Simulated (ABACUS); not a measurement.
# Band-structure run of Ni

Ni (Fm-3m, 1 atom in the cell), computed with Kohn-Sham DFT of a periodic cell, MS2, SG15 ONCV 1.2 PBE, spin-polarised (ABACUS 3.10.1).

The structure derives from a Materials Project entry. It belongs to a series of runs on one base structure; here: bands on the converged density.

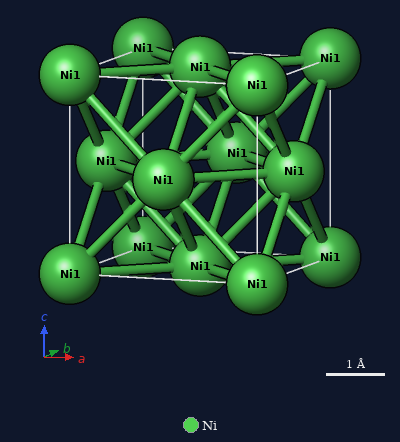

Fig. 1: The structure (ball-and-stick view of the cell 4 times as large as that of the calculation, set on its symmetry axes, seen slightly off an axis; atoms are numbered from 1 in the order of the input). Near neighbours in the crystal (not all of them lie inside the picture): Ni has 12 Ni at 2.46 Å.

### The input
```
INPUT_PARAMETERS
suffix              Ni
calculation         nscf
basis_type          pw
pseudo_dir          ./
symmetry            -1
dft_functional      MGGA_X_MS2+GGA_C_REGTPSS
ecutwfc             113.0
pseudo_rcut         10
nspin               2
nbands              20
ks_solver           dav
smearing_method     fd
smearing_sigma      0.00367493
scf_thr             1e-08
scf_nmax            100
mixing_type         broyden
mixing_beta         0.4
mixing_tau          1
init_chg            file
pw_diag_thr         1e-07
out_band            1
kpar                4
```

### File STRU
```
ATOMIC_SPECIES
Ni 58.6934 Ni_ONCV_PBE-1.2.upf

LATTICE_CONSTANT
1.8897261246

LATTICE_VECTORS
0.0000000000 1.7375729350 1.7375729350
1.7375729350 0.0000000000 1.7375729350
1.7375729350 1.7375729350 0.0000000000

ATOMIC_POSITIONS
Direct

Ni
0.0
1
0.0000000000 0.0000000000 0.0000000000 1 1 1 mag 1
```

### File KPT
```
K_POINTS
12
Line
0.00000000 0.00000000 0.00000000 10 // G
0.50000000 0.00000000 0.50000000 10 // X
0.50000000 0.25000000 0.75000000 10 // W
0.37500000 0.37500000 0.75000000 10 // K
0.00000000 0.00000000 0.00000000 10 // G
0.50000000 0.50000000 0.50000000 10 // L
0.62500000 0.25000000 0.62500000 10 // U
0.50000000 0.25000000 0.75000000 10 // W
0.50000000 0.50000000 0.50000000 10 // L
0.37500000 0.37500000 0.75000000 1 // K
0.62500000 0.25000000 0.62500000 10 // U
0.50000000 0.00000000 0.50000000 1 // X
```

Run as:
```bash
OMP_NUM_THREADS=1 mpirun -np 4 abacus > log
```

### The program's output
```
ABACUS v3.10.1

               Atomic-orbital Based Ab-initio Computation at UStc

 ------------------------------------------------------------------------------------

 READING GENERAL INFORMATION
                           global_out_dir = OUT.Ni/
                           global_in_card = INPUT
                               pseudo_dir = ./
                              orbital_dir =
                                    DSIZE = 4
                                    GSIZE = 1

 READING UNITCELL INFORMATION
                                    ntype = 1
                  lattice constant (Bohr) = 1.88973
              lattice constant (Angstrom) = 1

 READING ATOM TYPE 1
                               atom label = Ni
                      L=0, number of zeta = 1
                      L=1, number of zeta = 1
                      L=2, number of zeta = 1
             number of atom for this type = 1
               magnetization of element 1 = 1

                        TOTAL ATOM NUMBER = 1
DIRECT COORDINATES
    atom                   x                   y                   z     mag                  vx                  vy                  vz
taud_Ni1            0.0000000000        0.0000000000        0.0000000000  1.0000        0.0000000000        0.0000000000        0.0000000000

                          Volume (Bohr^3) = 70.8037
                             Volume (A^3) = 10.492

 Lattice vectors: (Cartesian coordinate: in unit of a_0)
                   +0            +1.73757            +1.73757
             +1.73757                  +0            +1.73757
             +1.73757            +1.73757                  +0
 Reciprocal vectors: (Cartesian coordinate: in unit of 2 pi/a_0)
            -0.287758           +0.287758           +0.287758
            +0.287758           -0.287758           +0.287758
            +0.287758           +0.287758           -0.287758
 The esolver type has been set to : ksdft_pw

                PAO radial cut off (Bohr) = 10

 Read in pseudopotential file is Ni_ONCV_PBE-1.2.upf
                     pseudopotential type = NC
          exchange-correlation functional = PBE
                 nonlocal core correction = 0
                        valence electrons = 18
                                     lmax = 2
                           number of zeta = 0
                     number of projectors = 6
                           L of projector = 0
                           L of projector = 0
                           L of projector = 1
                           L of projector = 1
                           L of projector = 2
                           L of projector = 2
 XC functional updated to : MGGA_X_MS2+GGA_C_REGTPSS
          exchange-correlation functional = MGGA_X_MS2+GGA_C_REGTPSS
     initial pseudo atomic orbital number = 0
 The readin total magnetization is 1

 SETUP THE ELECTRONS NUMBER
            electron number of element Ni = 18
      total electron number of element Ni = 18
            AUTOSET number of electrons:  = 18
                           occupied bands = 9
                                   NBANDS = 20
                                   NLOCAL = 9

%%%%%%%%%%%%%%%%%%%%%%%%%%%%%%%%%%%%%%%%%%%%%%%%%%%%%%%%%%%%%%%%%%%%%%%%%%%%%%%%%%%%%%%%%%%%%%%%%%%%%%%%%%
 Warning: the number of valence electrons in pseudopotential > 10 for Ni: [Ar] 3d8 4s2
 Pseudopotentials with additional electrons can yield (more) accurate outcomes, but may be less efficient.
 If you're confident that your chosen pseudopotential is appropriate, you can safely ignore this warning.
%%%%%%%%%%%%%%%%%%%%%%%%%%%%%%%%%%%%%%%%%%%%%%%%%%%%%%%%%%%%%%%%%%%%%%%%%%%%%%%%%%%%%%%%%%%%%%%%%%%%%%%%%%

 SETUP THE PLANE WAVE BASIS
 energy cutoff for charge/potential (unit:Ry) = 452
            fft grid for charge/potential = [ 32, 32, 32 ]
                        fft grid division = [ 1, 1, 1 ]
        big fft grid for charge/potential = [ 32, 32, 32 ]
                                     nbxx = 32768
                                     nrxx = 32768

 SETUP PLANE WAVES FOR CHARGE/POTENTIAL
                    number of plane waves = 11575
                         number of sticks = 673

 PARALLEL PW FOR CHARGE/POTENTIAL
     PROC   COLUMNS(POT)             PW
        1            673          11575
 --------------- sum -------------------
        1            673          11575
                            number of |g| = 167
                                  max |g| = 40.7398
                                  min |g| = 0

----------- Double Check Mixing Parameters Begin ------------
mixing_type: broyden
mixing_beta: 0.4
mixing_gg0: 1
mixing_gg0_min: 0.1
mixing_beta_mag: 1.6
mixing_gg0_mag: 0
mixing_ndim: 8
----------- Double Check Mixing Parameters End ------------

 SETUP K-POINTS
                                    nspin = 2
                                   nkstot = 102
K-POINTS DIRECT COORDINATES
 KPOINTS    DIRECT_X    DIRECT_Y    DIRECT_Z  WEIGHT
       1  0.00000000  0.00000000  0.00000000  1.0000
       2  0.05000000  0.00000000  0.05000000  1.0000
       3  0.10000000  0.00000000  0.10000000  1.0000
       4  0.15000000  0.00000000  0.15000000  1.0000
       5  0.20000000  0.00000000  0.20000000  1.0000
       6  0.25000000  0.00000000  0.25000000  1.0000
       7  0.30000000  0.00000000  0.30000000  1.0000
       8  0.35000000  0.00000000  0.35000000  1.0000
       9  0.40000000  0.00000000  0.40000000  1.0000
      10  0.45000000  0.00000000  0.45000000  1.0000
      11  0.50000000  0.00000000  0.50000000  1.0000
      12  0.50000000  0.02500000  0.52500000  1.0000
      13  0.50000000  0.05000000  0.55000000  1.0000
      14  0.50000000  0.07500000  0.57500000  1.0000
      15  0.50000000  0.10000000  0.60000000  1.0000
      16  0.50000000  0.12500000  0.62500000  1.0000
      17  0.50000000  0.15000000  0.65000000  1.0000
      18  0.50000000  0.17500000  0.67500000  1.0000
      19  0.50000000  0.20000000  0.70000000  1.0000
      20  0.50000000  0.22500000  0.72500000  1.0000
      21  0.50000000  0.25000000  0.75000000  1.0000
      22  0.48750000  0.26250000  0.75000000  1.0000
      23  0.47500000  0.27500000  0.75000000  1.0000
      24  0.46250000  0.28750000  0.75000000  1.0000
      25  0.45000000  0.30000000  0.75000000  1.0000
      26  0.43750000  0.31250000  0.75000000  1.0000
      27  0.42500000  0.32500000  0.75000000  1.0000
      28  0.41250000  0.33750000  0.75000000  1.0000
      29  0.40000000  0.35000000  0.75000000  1.0000
      30  0.38750000  0.36250000  0.75000000  1.0000
[... 72 further k points ...]

           k-point number in this process = 26
       minimum distributed K point number = 25
                             nks(nspin=2) = 52
                          nkstot(nspin=2) = 204

[... K-POINTS CARTESIAN COORDINATES: 52 rows ...]

[... K-POINTS DIRECT COORDINATES: 52 rows ...]

 SETUP PLANE WAVES FOR WAVE FUNCTIONS
     energy cutoff for wavefunc (unit:Ry) = 113
              fft grid for wave functions = [ 32, 32, 32 ]
                    number of plane waves = 1917
                         number of sticks = 199

 PARALLEL PW FOR WAVE FUNCTIONS
     PROC   COLUMNS(POT)             PW
        1            199           1917
 --------------- sum -------------------
        1            199           1917

 SETUP NONLOCAL PSEUDOPOTENTIALS IN PLANE WAVE BASIS
 Ni non-local projectors:
 projector 1 L=0
 projector 2 L=0
 projector 3 L=1
 projector 4 L=1
 projector 5 L=2
 projector 6 L=2
      TOTAL NUMBER OF NONLOCAL PROJECTORS = 18

 Init Non-Local PseudoPotential table :
 Init Non-Local-Pseudopotential done.

                                     npwx = 1459

 -------------------------------------------
 NONSELF-CONSISTENT
 -------------------------------------------
                                 init_chg = file
 try to read charge from file
 Read in the charge density: OUT.Ni//Ni-CHARGE-DENSITY.restart
 try to read kinetic energy density from file
 Read in the kinetic energy density: OUT.Ni//Ni-TAU-DENSITY.restart

 PW ALGORITHM --------------- ION=   1  ELEC=   1--------------------------------
 k(1/204) Iter steps (avg)=11 threshold=1e-07
 k(2/204) Iter steps (avg)=11 threshold=1e-07
 k(3/204) Iter steps (avg)=13 threshold=1e-07
 k(4/204) Iter steps (avg)=15 threshold=1e-07
 k(5/204) Iter steps (avg)=12 threshold=1e-07
 k(6/204) Iter steps (avg)=11 threshold=1e-07
 k(7/204) Iter steps (avg)=11 threshold=1e-07
 k(8/204) Iter steps (avg)=11 threshold=1e-07
 k(9/204) Iter steps (avg)=12 threshold=1e-07
 k(10/204) Iter steps (avg)=18 threshold=1e-07
 k(11/204) Iter steps (avg)=17 threshold=1e-07
 k(12/204) Iter steps (avg)=15 threshold=1e-07
 k(13/204) Iter steps (avg)=14 threshold=1e-07
 k(14/204) Iter steps (avg)=16 threshold=1e-07
 k(15/204) Iter steps (avg)=13 threshold=1e-07
 k(16/204) Iter steps (avg)=13 threshold=1e-07
 k(17/204) Iter steps (avg)=13 threshold=1e-07
 k(18/204) Iter steps (avg)=12 threshold=1e-07
 k(19/204) Iter steps (avg)=12 threshold=1e-07
 k(20/204) Iter steps (avg)=12 threshold=1e-07
 k(21/204) Iter steps (avg)=12 threshold=1e-07
 k(22/204) Iter steps (avg)=12 threshold=1e-07
 k(23/204) Iter steps (avg)=12 threshold=1e-07
 k(24/204) Iter steps (avg)=13 threshold=1e-07
 k(25/204) Iter steps (avg)=15 threshold=1e-07
 k(26/204) Iter steps (avg)=15 threshold=1e-07
 k(27/204) Iter steps (avg)=11 threshold=1e-07
 k(28/204) Iter steps (avg)=11 threshold=1e-07
 k(29/204) Iter steps (avg)=12 threshold=1e-07
 k(30/204) Iter steps (avg)=14 threshold=1e-07
 k(31/204) Iter steps (avg)=11 threshold=1e-07
 k(32/204) Iter steps (avg)=10 threshold=1e-07
 k(33/204) Iter steps (avg)=11 threshold=1e-07
 k(34/204) Iter steps (avg)=11 threshold=1e-07
 k(35/204) Iter steps (avg)=12 threshold=1e-07
 k(36/204) Iter steps (avg)=35 threshold=1e-07
 k(37/204) Iter steps (avg)=16 threshold=1e-07
 k(38/204) Iter steps (avg)=15 threshold=1e-07
 k(39/204) Iter steps (avg)=13 threshold=1e-07
 k(40/204) Iter steps (avg)=13 threshold=1e-07
 k(41/204) Iter steps (avg)=13 threshold=1e-07
 k(42/204) Iter steps (avg)=13 threshold=1e-07
 k(43/204) Iter steps (avg)=12 threshold=1e-07
 k(44/204) Iter steps (avg)=13 threshold=1e-07
 k(45/204) Iter steps (avg)=12 threshold=1e-07
 k(46/204) Iter steps (avg)=12 threshold=1e-07
 k(47/204) Iter steps (avg)=12 threshold=1e-07
 k(48/204) Iter steps (avg)=12 threshold=1e-07
 k(49/204) Iter steps (avg)=12 threshold=1e-07
 k(50/204) Iter steps (avg)=14 threshold=1e-07
 k(51/204) Iter steps (avg)=15 threshold=1e-07
 k(52/204) Iter steps (avg)=17 threshold=1e-07
[... levels at 52 k points of this process ...]

          total magnetism (Bohr mag/cell) = 0.782267
       absolute magnetism (Bohr mag/cell) = 0.973984
                        nelec for spin up = 9.39113
                      nelec for spin down = 8.60887

 Density error is 0.00000000000
                          Error Threshold = 1.00000000000e-07
----------------------------------------------------------
     Energy           Rydberg                 eV
----------------------------------------------------------
 E_KohnSham     -306.1509292899      -4165.3970863371
 E_KS(sigma->0) -306.1507500588      -4165.3946477739
 E_Harris       -306.1509292899      -4165.3970863371
 E_band         -16.3056120658       -221.8492334730
 E_one_elec     -123.6153082277      -1681.8725519227
 E_Hartree      71.5699522049        973.7591555738
 E_xc           -27.9016839497       -379.6218855109
 E_Ewald        -226.2035308553      -3077.6569273507
 E_entropy(-TS) -0.0003584621        -0.0048771265
 E_descf        0.0000000000         0.0000000000
 E_exx          0.0000000000         0.0000000000
 E_Fermi        1.7820820279         24.2464698823
----------------------------------------------------------

 charge density convergence is achieved
 final etot is -4165.3970863 eV
 EFERMI = 24.246469882 eV

 STATE ENERGY(eV) AND OCCUPATIONS    NSPIN == 2
SPIN UP :
 1/26 kpoint (Cartesian) = 0.0000 0.0000 0.0000 (1459 pws)
       1       -84.3739     0.00980392
       2       -43.7919     0.00980392
       3       -43.7919     0.00980392
       4       -43.7919     0.00980392
       5        13.5015     0.00980392
       6        20.1168     0.00980392
       7        20.1168     0.00980392
       8        20.1168     0.00980392
       9        21.6893     0.00980392
      10        21.6893     0.00980392
      11        47.5686        0.00000
      12        51.8307        0.00000
      13        51.8307        0.00000
      14        51.8307        0.00000
      15        54.5182        0.00000
      16        54.5182        0.00000
      17        54.5182        0.00000
      18        57.9159        0.00000
      19        65.0673        0.00000
      20        65.0673        0.00000

 2/26 kpoint (Cartesian) = 0.0000 0.028776 0.0000 (1443 pws)
       1       -84.3725     0.00980392
       2       -43.7978     0.00980392
       3       -43.7942     0.00980392
       4       -43.7942     0.00980392
       5        13.6386     0.00980392
       6        20.0652     0.00980392
       7        20.1574     0.00980392
       8        20.1574     0.00980392
       9        21.6403     0.00980392
      10        21.7084     0.00980392
      11        47.2860        0.00000
      12        50.6635        0.00000
      13        50.6635        0.00000
      14        51.1363        0.00000
      15        55.0993        0.00000
      16        55.6718        0.00000
      17        55.6718        0.00000
      18        58.6614        0.00000
      19        62.2749        0.00000
      20        65.3754        0.00000

 3/26 kpoint (Cartesian) = 0.0000 0.057552 0.0000 (1435 pws)
       1       -84.3688     0.00980392
       2       -43.8148     0.00980392
       3       -43.8007     0.00980392
       4       -43.8007     0.00980392
       5        14.0439     0.00980392
       6        19.9167     0.00980392
       7        20.2778     0.00980392
       8        20.2778     0.00980392
       9        21.5018     0.00980392
      10        21.7640     0.00980392
      11        46.6428        0.00000
      12        48.7494        0.00000
      13        48.7494        0.00000
      14        49.6973        0.00000
      15        56.6307        0.00000
      16        57.5607        0.00000
      17        57.5607        0.00000
      18        57.9303        0.00000
      19        61.4561        0.00000
      20        66.2855        0.00000

 4/26 kpoint (Cartesian) = 0.0000 0.086327 0.0000 (1431 pws)
       1       -84.3630     0.00980392
       2       -43.8411     0.00980392
       3       -43.8109     0.00980392
       4       -43.8109     0.00980392
       5        14.6967     0.00980392
       6        19.6896     0.00980392
       7        20.4737     0.00980392
       8        20.4737     0.00980392
       9        21.3022     0.00980392
      10        21.8512     0.00980392
      11        45.9271        0.00000
      12        46.7878        0.00000
      13        46.7878        0.00000
      14        48.0712        0.00000
      15        54.7784        0.00000
      16        58.8041        0.00000
      17        59.5382        0.00000
      18        59.5382        0.00000
      19        63.6493        0.00000
      20        66.9734        0.00000

 5/26 kpoint (Cartesian) = 0.0000 0.11510 0.0000 (1435 pws)
       1       -84.3557     0.00980392
       2       -43.8740     0.00980392
       3       -43.8237     0.00980392
       4       -43.8237     0.00980392
       5        15.5508     0.00980392
       6        19.4100     0.00980392
       7        20.7364     0.00980392
       8        20.7364     0.00980392
       9        21.1002     0.00980392
      10        21.9620     0.00980392
      11        44.9030        0.00000
      12        44.9030        0.00000
      13        45.2790        0.00000
      14        46.2471        0.00000
      15        51.9445        0.00000
      16        61.4493        0.00000
      17        61.5690        0.00000
      18        61.5690        0.00000
      19        66.0672        0.00000
      20        67.2377        0.00000

 6/26 kpoint (Cartesian) = 0.0000 0.14388 0.0000 (1427 pws)
       1       -84.3476     0.00980392
       2       -43.9100     0.00980392
       3       -43.8379     0.00980392
       4       -43.8379     0.00980392
       5        16.5042     0.00980392
       6        19.1085     0.00980392
       7        21.0133     0.00980392
       8        21.0511     0.00980392
       9        21.0511     0.00980392
      10        22.0860     0.00980392
      11        43.1581        0.00000
      12        43.1581        0.00000
      13        43.9908        0.00000
      14        44.7429        0.00000
      15        49.9100        0.00000
      16        63.6954        0.00000
      17        63.6954        0.00000
      18        64.4865        0.00000
      19        67.5784        0.00000
      20        68.3396        0.00000

[... levels at 46 further k points ...]

 --------------------------------------------
 !FINAL_ETOT_IS -4165.397086337114 eV
 --------------------------------------------

 Output bands in file: OUT.Ni/BANDS_1.dat

 Output bands in file: OUT.Ni/BANDS_2.dat
```

### Standard output
```
ABACUS v3.10.1

               Atomic-orbital Based Ab-initio Computation at UStc

 dft_functional readin is: MGGA_X_MS2+GGA_C_REGTPSS
 dft_functional in pseudopot file is: PBE
 Please make sure this is what you need

%%%%%%%%%%%%%%%%%%%%%%%%%%%%%%%%%%%%%%%%%%%%%%%%%%%%%%%%%%%%%%%%%%%%%%%%%%%%%%%%%%%%%%%%%%%%%%%%%%%%%%%%%
 Warning: the number of valence electrons in pseudopotential > 10 for Ni: [Ar] 3d8 4s2
 Pseudopotentials with additional electrons can yield (more) accurate outcomes, but may be less efficient.
 If you're confident that your chosen pseudopotential is appropriate, you can safely ignore this warning.
%%%%%%%%%%%%%%%%%%%%%%%%%%%%%%%%%%%%%%%%%%%%%%%%%%%%%%%%%%%%%%%%%%%%%%%%%%%%%%%%%%%%%%%%%%%%%%%%%%%%%%%%%

 UNIFORM GRID DIM        : 32 * 32 * 32
 UNIFORM GRID DIM(BIG)   : 32 * 32 * 32
func,idMGGA_X_MS2 223
func,idGGA_C_REGTPSS 83
 ---------------------------------------------------------
 ---------------------------------------------------------
 SPIN    KPOINTS         PROCESSORS  THREADS
 2       204             4           4
 ---------------------------------------------------------
 Use plane wave basis
 ---------------------------------------------------------
 ELEMENT NATOM       XC
 Ni      1
 ---------------------------------------------------------
 Initial plane wave basis and FFT box
 ---------------------------------------------------------
 -------------------------------------------
 NONSELF-CONSISTENT :
 -------------------------------------------
 START CHARGE      : file
 ITER      TMAG       AMAG        ETOT/eV          EDIFF/eV         DRHO         DKIN     TIME/s
 DA1      7.82e-01   9.74e-01  -4.16539709e+03   0.00000000e+00   0.0000e+00   0.0000e+00  14.69
```

### Results in brief

```json
{"quantity": "outcome", "value": "converged"}
{"quantity": "space group (tolerance 0.01 Å)", "value": "Fm-3m (225)"}
{"quantity": "electrons treated", "value": "18"}
{"quantity": "Fermi energy of the self-consistent step", "value": "23.843 eV"}
{"quantity": "net moment of the cell", "value": "0.78 μB"}
{"quantity": "integrated absolute moment", "value": "0.97 μB"}
{"quantity": "hardware", "value": "4 threads of Intel Xeon (Granite Rapids), 16 GiB of memory available, shared host"}
{"quantity": "wall time", "value": "15 s (CPU time 60 s)"}
{"quantity": "peak memory", "value": "0.36 GiB"}
```
